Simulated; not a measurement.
# SiO2 (P3_121): V_O-H, q = 0, part 2 of 2

Wanted: the geometry of V_O-H at charge 0 in SiO2 (P3_121), and the states that it brings. We take a cell of 72 host atoms with 1 O taken out and 1 H put in.

Plane-wave PAW DFT, r2SCAN; relaxation and single points of a defect supercell.

So far: The structure; Relaxation, r2SCAN.

**2. Relaxation, r2SCAN (continued)**

Level of this step: plane-wave PAW DFT, r2SCAN; relaxation of all atoms of a defect supercell; PAW set soft_1.

The steps of the relaxation:

```
step  energy less that of the first step (eV)  largest force component (eV/Å)
   1                                   0.0000                          4.4769
   2                                  -1.9816                          2.7750
   3                                  -3.2867                          0.5531
   4                                  -3.3424                          0.2144
   5                                  -3.3582                          0.0935
   6                                  -3.3637                          0.0731
   7                                  -3.3643                          0.0494
   8                                  -3.3647                          0.0100
   9                                  -3.3647                          0.0100
```

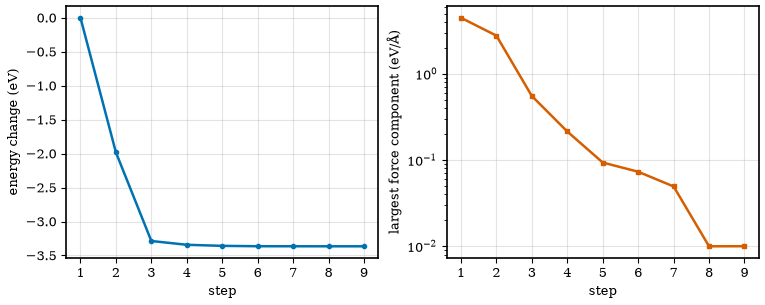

Energy and largest force along the relaxation.

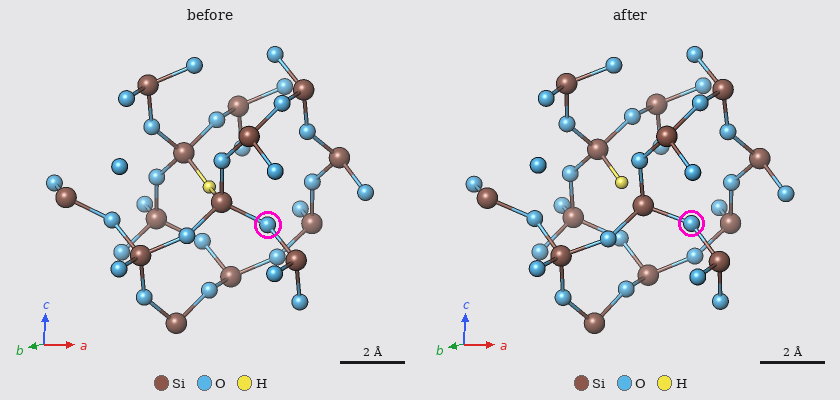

Before and after: the atoms that start within 5 Å of the centre. O9, which moves most, is ringed if it is among them. Bonds to atoms that aren't drawn are left out.

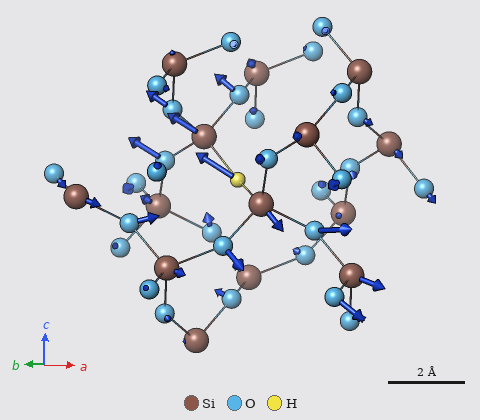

Displacements in the relaxation from the typed sites near the centre, exaggerated, the mean shift taken out; the longest in the cell stands for 0.29 Å. Bonds to atoms that aren't drawn are left out.

The atoms that moved most (Å, from the sites as typed, ahead of the random displacement, the mean shift of all atoms taken out):

```
atom      dx      dy      dz  length
  O9   0.176  -0.230   0.006   0.290
 H72  -0.220   0.107   0.136   0.280
 O33  -0.182   0.129   0.113   0.250
Si29  -0.171   0.123   0.107   0.236
 O39   0.177  -0.033  -0.099   0.205
  O8   0.144  -0.058  -0.110   0.191
  O4   0.096  -0.100  -0.118   0.182
Si37   0.147  -0.087  -0.057   0.180
```

The largest force component ends at 0.0100 eV/Å, within the tolerance of 0.02 eV/Å. The energy fell by 3.36 eV, counted from the randomly displaced start.

Neighbours of the ideal centre at the end:

```
atom  distance (Å)
 H72         0.357
Si10         1.716
Si29         1.843
 O15         2.553
 O34         2.759
 O14         2.785
  O4         2.786
  O9         2.859
 O33         2.864
```

Neighbours of the added atoms: H72: Si29 1.50, Si10 2.04, O34 2.52 Å.

**3. Single point**

The relaxed structure is kept and the sampling changed to a 2×2×2 shifted mesh. This run also reports how far each state near the gap is spread, and the spin density at the nuclei.

The sampling is now a 2×2×2 shifted mesh.

Input file q0_M1.point/input.yaml:

```yaml
crystal:
  checkpoint: "../q0_M1.relax.run"
  host: checkpoint
basis:
  ecutwfc: 500
  xc_grid: 2
hamiltonian:
  xc: r2scan
  pseudopotentials: { kind: paw, paw: { folder: soft_1 } }
kpoints:
  mp_grid: { grid: [2, 2, 2], shift: [0.5, 0.5, 0.5] }
magnetization:
  spin_polarized: true
  initial_magnetization: 1
  spin_locking: { lock_magnetization: hard }
scf:
  occupations: { method: fermi_dirac, width: 0.01 }
  max_iter: 80
output:
  forces: true
  eigenvalues: true
  charged_corrections:
    epsilon: [2.49, 2.49, 2.52]
    static_epsilon: [4.64, 4.64, 4.86]
    defect_position: [0.293394, 0.427913, 0.558959]
  eigenstates: { localisation: true }
  populations: true
  efg: {}
checkpoint:
  read: "../q0_M1.relax.run"
  write: "../q0_M1.point.run"
  compress: false
  write_wavefunctions: false
  write_every: 100000
```

Run with:

```
> dft run input.yaml --threads 8 --pin off --max-ram 15073MiB --backend cpu --events-out ev --progress --plain --runs-dir out
```

Numbers of over 12 decimals in the logs are rounded to 6 here.

Output:

```text
[...]
crystal.checkpoint: the structure is that of <dir>, a `relax` run, at its step 9: its result, under r2scan at a charge of 0 e; 72 atoms read, 0 with a starting moment; crystal.structure_sha256 for this input is
[...]
Crystal: 72 atoms, lattice volume = 908.797 Å³
Basis set: ecut = 500 eV, 23025 PW (Γ), exchange–correlation on 144×144×160 points (8 copies of the dense FFT grid, shifted against one another)
Bands: 262, of which v1, the nominal top of the filled ones, is band 190 counted from 1 (189 counted from 0)
Symmetry: 1 space group operations
[...]
k-points: 4 of 8 (time reversal used)
[...]
Stability of the state it starts from, as read at its close in the collinear treatment: not read, because the mixer in use, unlike msr1, does not test its closes by its own steps (another_mixer); its run was given moments
Starting moments: Σ|m| = 1 μB on 72 of 72 sites; this step starts from the density that it was given
[...]
SCF iter   5: F=-42165.229541 eV  HF=-42165.229541 eV  |F-HF|=8.60e-9  |Δ(HF+E_count)|=   3.71e-8  Δρ=1.19e-6 (↑1.17e-6 ↓1.19e-6)  dr2=4.13e-8  dr2_τ=3.39e-10  dr2_m=3.23e-10  M=1.000 μB ∫|m|=1.090 μB  ethr=2.64e-11  ⟨swp⟩=8.8  Hψ=8775  notcnv=0
SCF 1 converged in 5 iterations: F = -42165.229541 eV  dr2 = 4.13e-8
[...]
this state was not tested for a lower state beside it, because the mixer in use, unlike msr1, does not test its closes by its own steps (another_mixer; see scf.mixing.algorithm and scf.lower_state_search)
SCF converged after 5 iterations
Magnetization: 1.0000 μB (190.0000 up, 189.0000 down)
Absolute magnetization: 1.0933 μB (∫|ρ↑−ρ↓|, with the PAW one-centre terms)
[...]
Per-site moments (μB) at R_I (Å): [(4.030374022106879e-6, 0.665703), (0.000118016, 0.664703), (4.9945713998111655e-5, 0.663636), [... 69 left out ...]
Free energy (F): -42165.229541 eV
[...]
Internal energy: -42165.229541 eV  (E = F + TS)
E sigma→0 (E₀):  -42165.229541 eV
Fermi energy:    6.807917 (↑ 7.342306, ↓ 4.922263) eV
[...]
--- Forces (eV/Å), atoms counted from 1 ---
  atom   1  Si     0.00032971    -0.00200403    -0.00243933
  atom   2  Si    -0.00513525    -0.00458626    -0.00369252
  [... 1 atom left out ...]
  atom   4  O      0.00310821     0.00097958     0.00637045
  [... 4 atoms left out ...]
  atom   9  O      0.00287096    -0.00457735    -0.00516091
  atom  10  Si     0.00845821     0.00426590     0.00325258
  [... 3 atoms left out ...]
  atom  14  O     -0.00047383     0.00468861    -0.00196038
  atom  15  O     -0.00945156     0.00782490    -0.00665640
  [... 13 atoms left out ...]
  atom  29  Si    -0.01027266     0.00153630     0.01379199
  [... 3 atoms left out ...]
  atom  33  O      0.00181870     0.00000986    -0.00650613
  atom  34  O      0.00495855    -0.00228113    -0.00623509
  [... 9 atoms left out ...]
  atom  44  O      0.00474513     0.00147445    -0.00018956
  [... 27 atoms left out ...]
  atom  72  H     -0.00460621    -0.00123325    -0.00889425
  max |Σ_I F_I| component: 1.47e-3 eV/Å
--- PAW observables at the nuclei: V_zz in 10²¹ V/m², potentials from the cell's mean, atoms counted from 1 ---
  [... 6 lines on atoms farther from the defect left out ...]
  atom   4  O  V_zz =    +8.400110   η = 0.4067   by run symmetry: allowed
            electrostatic potential = -619.250584 V   contact ρ = 2153.251415 e/Å³   contact ρ_s (e/Å³): all electrons +0.667751, valence +0.756999
  [... 8 lines on atoms farther from the defect left out ...]
  atom   9  O  V_zz =    +8.618563   η = 0.2268   by run symmetry: allowed
[...]
atom  10  Si V_zz =    -2.423192   η = 0.2572   by run symmetry: allowed
[...]
atom  14  O  V_zz =    +8.774262   η = 0.2175   by run symmetry: allowed
[...]
atom  15  O  V_zz =    +8.851199   η = 0.1862   by run symmetry: allowed
[...]
atom  29  Si V_zz =    -2.602728   η = 0.4660   by run symmetry: allowed
[...]
atom  33  O  V_zz =    +8.395139   η = 0.2703   by run symmetry: allowed
[...]
atom  34  O  V_zz =    +8.473888   η = 0.2307   by run symmetry: allowed
[...]
atom  44  O  V_zz =    +9.034854   η = 0.2517   by run symmetry: allowed
[...]
atom  72  H  V_zz =    +1.135206   η = 0.0586   by run symmetry: allowed
[...]
--- Band table (eV; the first three rows and the last of 8) ---
[...]
[... further k-points left out ...]
--- Löwdin populations: 72 sites ---
  site symbol       q [e]    m [muB]
     0     Si      2.1985     0.0002
     1     Si      2.2081     0.0037
  [... 1 atom left out ...]
     3      O      6.7749     0.0557
  [... 4 atoms left out ...]
     8      O      6.7830     0.0435
     9     Si      2.6136     0.6281
  [... 3 atoms left out ...]
    13      O      6.7849     0.0072
    14      O      6.7806     0.0258
  [... 13 atoms left out ...]
    28     Si      2.4470     0.1408
  [... 3 atoms left out ...]
    32      O      6.7843     0.0199
    33      O      6.7890     0.0124
  [... 9 atoms left out ...]
    43      O      6.7929    -0.0004
  [... 27 atoms left out ...]
    71      H      1.1552    -0.0373
  spilling = 0.013735 (of n_electrons = 379.000000)
```

Run time: 98 s. Hardware: 8 threads of Arm Neoverse V2, shared host; peak memory 10 GiB; 11 min of CPU time.

In the SCF lines HF is the Harris–Foulkes energy and dr2 the Hartree energy of the density residual, in eV; the loop may stop once dr2 is under the threshold and the program's other checks hold. Hψ counts applications of the Hamiltonian.

Under r2SCAN at a 2×2×2 shifted mesh the largest force component on this structure is 0.01 eV/Å.

From eigenstates.tsv, first k-point; energies on the run's zero. The participation number counts the atoms that a state is spread over, of 72; bands count from 0.

| spin | band | energy (eV) | occupation | participation | largest share on | share |
| --- | --- | --- | --- | --- | --- | --- |
| down | 183 | 1.750 | 1.00 | 34.4 | O15 | 0.07 |
| down | 184 | 1.791 | 1.00 | 29.7 | O60 | 0.08 |
| down | 185 | 1.828 | 1.00 | 29.2 | O5 | 0.08 |
| down | 186 | 1.843 | 1.00 | 33.7 | O67 | 0.06 |
| down | 187 | 1.891 | 1.00 | 40.2 | O50 | 0.04 |
| down | 188 | 1.913 | 1.00 | 40.2 | O16 | 0.05 |
| down | 189 | 7.955 | 0.00 | 5.3 | Si10 | 0.35 |
| down | 190 | 9.412 | 0.00 | 62.8 | H72 | 0.03 |
| down | 191 | 9.937 | 0.00 | 39.1 | H72 | 0.09 |
| down | 192 | 10.142 | 0.00 | 55.3 | H72 | 0.04 |
| down | 193 | 10.372 | 0.00 | 50.4 | O58 | 0.04 |
| up | 184 | 1.787 | 1.00 | 27.5 | O60 | 0.08 |
| up | 185 | 1.820 | 1.00 | 26.6 | O5 | 0.09 |
| up | 186 | 1.839 | 1.00 | 31.5 | O67 | 0.07 |
| up | 187 | 1.879 | 1.00 | 40.4 | O50 | 0.05 |
| up | 188 | 1.899 | 1.00 | 40.1 | O16 | 0.05 |
| up | 189 | 5.682 | 1.00 | 4.8 | Si10 | 0.37 |
| up | 190 | 9.349 | 0.00 | 58.9 | H72 | 0.05 |
| up | 191 | 9.786 | 0.00 | 24.4 | H72 | 0.14 |
| up | 192 | 10.029 | 0.00 | 34.0 | H72 | 0.11 |
| up | 193 | 10.284 | 0.00 | 43.6 | H72 | 0.08 |
| up | 194 | 10.366 | 0.00 | 47.1 | O58 | 0.05 |

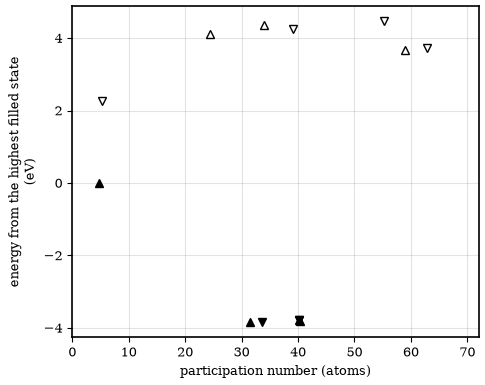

States next to the filling edge at the first k-point: energy against spread. Filled marks are occupied, open marks empty; triangles up and down are the spins.

Under r2SCAN at the first k-point of a 2×2×2 shifted mesh, the highest filled state is spin up, spread over 5 of 72 atoms, and the lowest empty one, 2.27 eV above it, is spin down, spread over 5 of 72 atoms.

Valence electrons by atom (Löwdin), nearest atoms first, with the excess over far atoms of the same element, which can also hold differences between inequivalent host sites (the log counts sites from 0):

```
atom  distance from the centre (Å)  electrons  excess
 H72                          0.36      1.155       -
Si10                          1.72      2.614   0.414
Si29                          1.84      2.447   0.248
 O15                          2.55      6.781  -0.011
 O34                          2.76      6.789  -0.002
 O14                          2.78      6.785  -0.006
  O4                          2.79      6.775  -0.016
  O9                          2.86      6.783  -0.008
```

The largest moments in the atoms' spheres: Si10 0.10, O4 0.05, O9 0.05, O15 0.03, Si29 0.03, O33 0.02 μB.

Contact couplings A = (2/3) μ0 ge μB gN μN ρs / (2S h), for each element's most abundant magnetic isotope:

| atom | isotope | distance from the centre (Å) | contact spin density (e/Å³) | A (MHz) |
| --- | --- | --- | --- | --- |
| Si10 | 29Si | 1.72 | 10.0 | -1319.7 |
| Si29 | 29Si | 1.84 | 3.11 | -409.2 |
| O9 | 17O | 2.86 | 1.18 | -105.9 |
| O15 | 17O | 2.55 | 0.843 | -75.7 |
| O4 | 17O | 2.79 | 0.668 | -60.0 |
| H72 | 1H | 0.36 | -0.0479 | -31.8 |
| Si37 | 29Si | 4.37 | 0.203 | -26.7 |
| Si12 | 29Si | 4.06 | 0.189 | -24.9 |
| O34 | 17O | 2.76 | 0.254 | -22.8 |
| O33 | 17O | 2.86 | 0.230 | -20.7 |

From the caveats of place-levels on the r2SCAN run of this state at a 2×2×2 shifted mesh, each cut to its opening words:

- charge 0 (1 μB): its displacements don't fall off away from the defect: farther atoms stand 0.034 Å off the host's places
- charge 0 (1 μB): flagged: stability check not made

**4. What came out**

```yaml
charge: 0
total_moment: 1.00 μB, locked in the input
energy_gained_in_the_first_finished_relaxation_of_this_state_as_set_up: 3.36 eV, from the start as set up
largest_displacement_from_the_places_given_at_the_start: 0.29 Å
atoms_nearest_to_the_centre: H 0.36, Si 1.72, Si 1.84, O 2.55, O 2.76, O 2.78, O 2.79 Å
highest_filled_state_at_the_first_k_point: spin up, spread over 5 of 72 atoms
lowest_empty_state_at_the_first_k_point: 2.27 eV above it, spin down, spread over 5 of 72 atoms
largest_contact_hyperfine_coupling: -1320 MHz (29Si, Si10)
```

In words: At charge 0 the cell relaxes by 3.36 eV from its start (a figure that depends in part on that start) in its first finished relaxation; after the last one (r2SCAN) atoms stand up to 0.29 Å from the places given at the start; at the first k-point the highest filled state is spread over 5 of 72 atoms and the lowest empty one lies 2.27 eV above it. place-levels (r2SCAN) holds charge 0 at 1 μB, and puts (+1/0) at 4.11 eV above the valence top, with a gap of 6.60 eV. The energy fell by 3.365 eV from the randomly displaced start; against the sites as typed, O9 ends farthest off, by 0.29 Å, once the mean shift is taken out. Keep in mind: r2SCAN makes the gap too small and tends to spread out bound carriers.

[Logs are printed without paths, hosts, clocks, repeated set-up lines and the standing remarks that a program may print on its own settings, such as how far it seeks lower states.]

[Hosts, paths, dates, database ids (printed as entryN), source tags and the programs' standing remarks are cut or masked in the printed files.]

[A defect's name tells the site on which it was built; relaxed atoms can leave that site.]

[For some hosts the program warned that the k-mesh of the response run may be too coarse for force constants and the static dielectric constant; such warnings are not shown here.]
